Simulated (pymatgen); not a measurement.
# Which form of Cu₃P?

Cu₃P is shown here in two structures: trigonal P3̄m1 with a = 4.092 Å and c = 7.186 Å, and trigonal P3̄c1 with a = 6.992 Å and c = 7.170 Å. Both patterns are computed, not measured: kinematic X-ray intensities for Co Kα radiation (1.7903 Å) from 0° to 60°, with B factors of 1.0 to 1.1 Å² and neutral spherical atoms. Lines under 1 % of the strongest are left out.

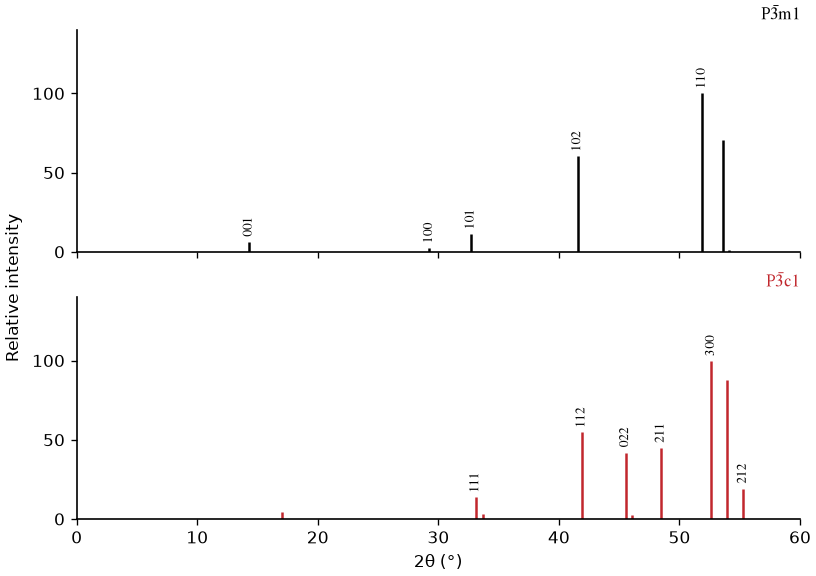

A line at 51.89° (100 %) points to P3̄m1: P3̄c1 has none within 0.6° of it. A line at 52.65° (100 %) points to P3̄c1: P3̄m1 has none within 0.6° of it. The P3̄m1 form takes 13.0 Å³ an atom, the P3̄c1 form 12.6 Å³. The simulation doesn't tell which of the two is stable.

Run times and hardware (pymatgen, X-ray powder pattern, Cu3P): 2 runs, 1.3 to 1.4 s each, on 1 thread of Arm Neoverse V2, shared host.
